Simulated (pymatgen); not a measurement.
# FeBiO₃ seen with X-rays and with neutrons

FeBiO₃ (space group P4mm, No. 99); a = 3.751 Å and c = 4.880 Å (computed by DFT). Both patterns were computed from this one structure by kinematic theory, for Cu Kα radiation (1.5418 Å) and neutrons of 2.41 Å (nuclear scattering alone). The axis d doesn’t depend on the wavelength, so lines of the same planes stand at the same place.

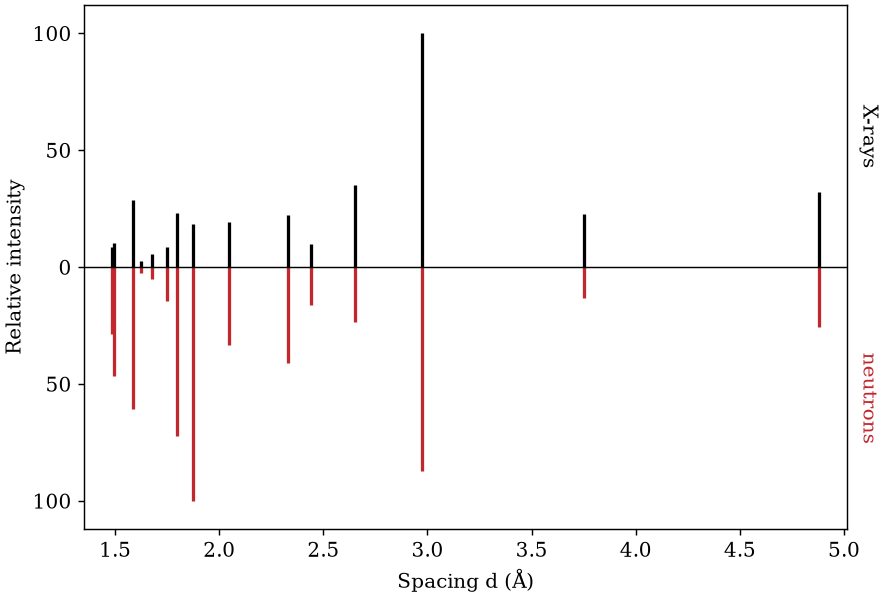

In the range that both cover, (101) (d = 2.974 Å) is the strongest line with X-rays and (200) (d = 1.876 Å) with neutrons. (200) goes from 19 % with X-rays to 100 % with neutrons. X-rays scatter from electrons, so Bi with 83 of them outweighs O with 8, and the atoms' scattering falls off towards small d. Neutrons scatter from nuclei, without such a fall-off, and with scattering lengths that have nothing to do with the number of electrons: 8.5 fm for Bi, 9.4 fm for Fe and 5.8 fm for O. The X-ray pattern was computed with B factors of 0.6 to 1.2 Å², the neutron pattern with B factors of 0.8 to 1.7 Å². Both patterns are scaled to their strongest line in the range shown; lines under about 0.5 % are missing. The structure is taken as given: this run doesn't tell whether it is the form that the compound takes at room conditions.

Measured cost of the runs behind these results (pymatgen, FeBiO3), all on 1 thread of Arm Neoverse V1, shared host:

| run | wall time |
| --- | --- |
| X-ray powder pattern | 1.5 s |
| neutron powder pattern | 1.6 s |
